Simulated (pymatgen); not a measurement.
# BaRuO₃ with part of its Ru replaced by Os

BaRuO₃, hexagonal, space group P6₃/mmc (No. 194); a = 5.782 Å and c = 9.633 Å (computed by DFT). Kinematic patterns for Cr Kα radiation (2.2910 Å), with 10 %, 20 % and 30 % of the Ru atoms replaced at random by Os. Each pattern is scaled to its strongest line.

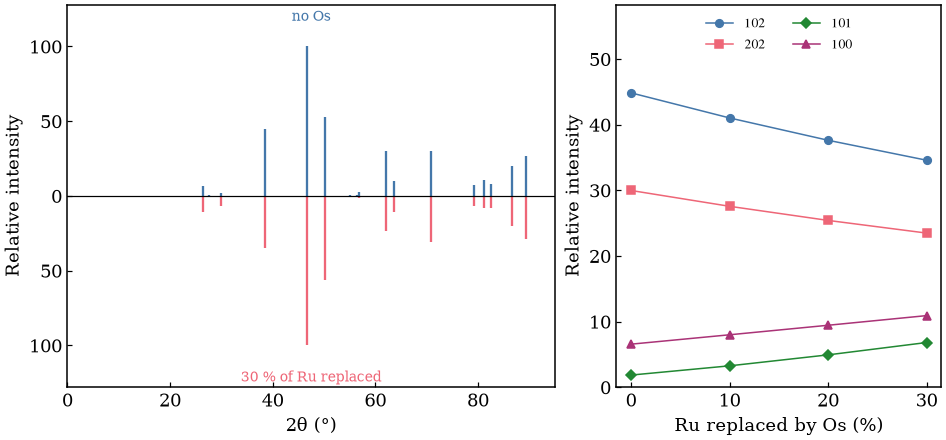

(102) at 38.54° changes most, from 45 % of the strongest line to 35 %. Os has 76 electrons, Ru 44, so the site scatters X-rays more strongly, and lines in which it adds to or cancels the other atoms grow or fade. The cell was kept fixed, so the lines stay where they are; in a real solid solution the lattice constants would change too and shift them.

Run times and hardware (pymatgen, X-ray powder pattern, BaRuO3): 3 runs, 1.2 s each, on 1 thread of Arm Neoverse V2, shared host.
